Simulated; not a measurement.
# AgCl: electron bands

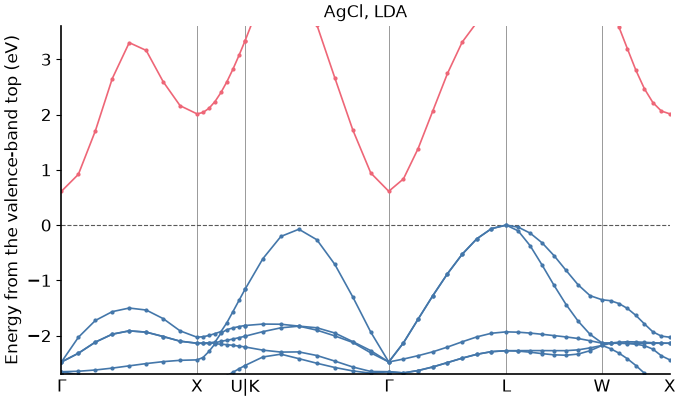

Chlorargyrite (AgCl) in the cubic space group Fm3̄m, a = 5.470 Å. The plot shows bands calculated with the LDA functional (a plane-wave cutoff of 420 eV and 8 × 8 × 8 k-points). Dots are the computed points. Zero is the top of the valence band.

Along this path the valence-band top lies at L and the conduction-band bottom at Γ. The gap between them is 0.61 eV and indirect; the smallest vertical gap is 2.88 eV, between Γ and K (about 13 % of the way from Γ). Gaps from LDA tend to fall short of measured ones, often by a third or more. Spin–orbit coupling isn't included.

```
point  highest filled (eV)  lowest empty (eV)  difference (eV)
    Γ                −2.48               0.61             3.09
    X                −2.03               2.01             4.04
    U                −1.16               3.33             4.50
    K                −1.16               3.33             4.50
    L                 0.00               3.84             3.84
    W                −1.35               4.03             5.38
```

Some of these levels lie outside the frame of the plot.

Measured cost of the runs behind these results (LDA, AgCl, 2 atoms, k-mesh 8×8×8, cutoff 420 eV), all on 4 threads of Arm Neoverse V1, shared host:

| run | dense mesh | wall time |
| --- | --- | --- |
| SCF | – | 0.66 s |
| SCF, dense-mesh levels and bands, from a saved state | 10×10×10 | 1.1 s |
